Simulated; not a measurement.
System: Al4W, space group I4/mmm (No. 139), 5 atoms in the cell.

```cif
data_structure
_symmetry_space_group_name_H-M 'P 1'
_symmetry_Int_Tables_number 1
_cell_length_a 5.4647
_cell_length_b 5.4647
_cell_length_c 5.4647
_cell_angle_alpha 127.017
_cell_angle_beta 127.017
_cell_angle_gamma 78.223
_cell_volume 100.78
loop_
_atom_site_label
_atom_site_type_symbol
_atom_site_fract_x
_atom_site_fract_y
_atom_site_fract_z
_atom_site_occupancy
Al1 Al 0.69742 0.69742 0.00000 1
Al2 Al 0.50000 0.00000 0.50000 1
Al3 Al 0.00000 0.50000 0.50000 1
Al4 Al 0.30258 0.30258 0.00000 1
W1 W 0.00000 0.00000 0.00000 1
```

Level of theory: DFT PBE, scalar-relativistic, plane waves, PAW, no spin polarisation, 12×12×12 k mesh, 420 eV cutoff, Gaussian smearing of 0.1 eV.

Predict the main features of the band structure. The path is Γ–X–P–N–Γ–M–S|S0–Γ|X–R|G–M.

A metal: bands cross the Fermi level along this path. The last band that the electron count would fill rises to 0.12 eV above the Fermi level at S, leaving holes there, and the next band dips to 0.61 eV below it between Γ and M, holding electrons: an overlap of 0.73 eV. At N the nearest levels lie 0.41 eV below and 0.14 eV above the Fermi level.

The structure is an invented one, so it need not be a known or stable phase. Spin-orbit coupling is left out, which matters for W.

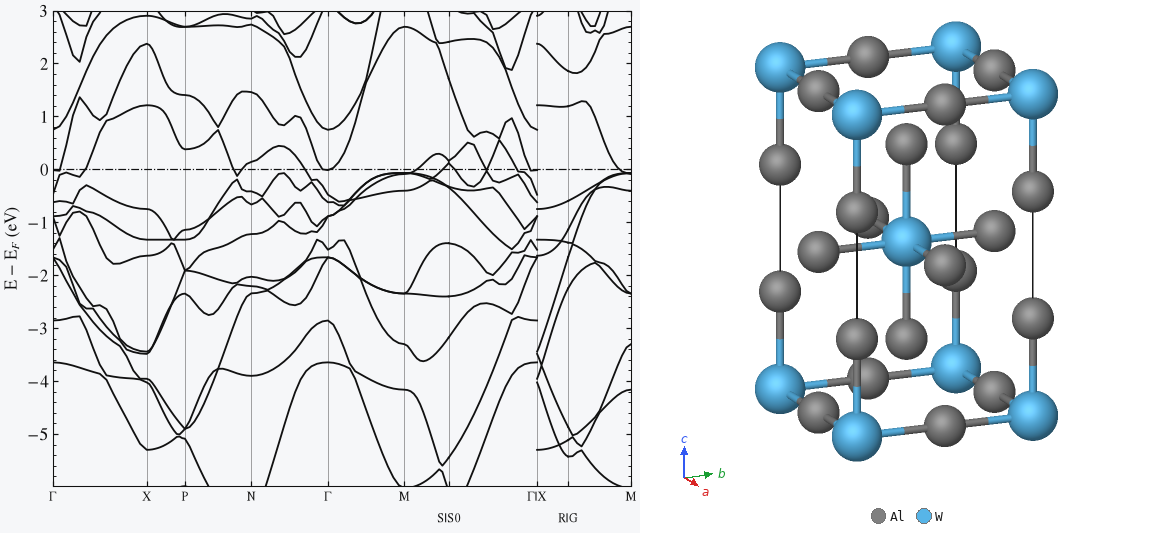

Band structure, beside the structure. Energies are counted from the Fermi level.

Run time: the PBE single point behind this (5 atoms in its input) took 2.2 min of wall time on one thread of Arm Neoverse V2, with a peak memory of 0.71 GiB. The command was `dft run input.yaml --threads 1 --pin off --max-ram 2560MiB --backend cpu --events-out ev --progress --plain --runs-dir out`. The host was shared with other jobs. The program was a development build.
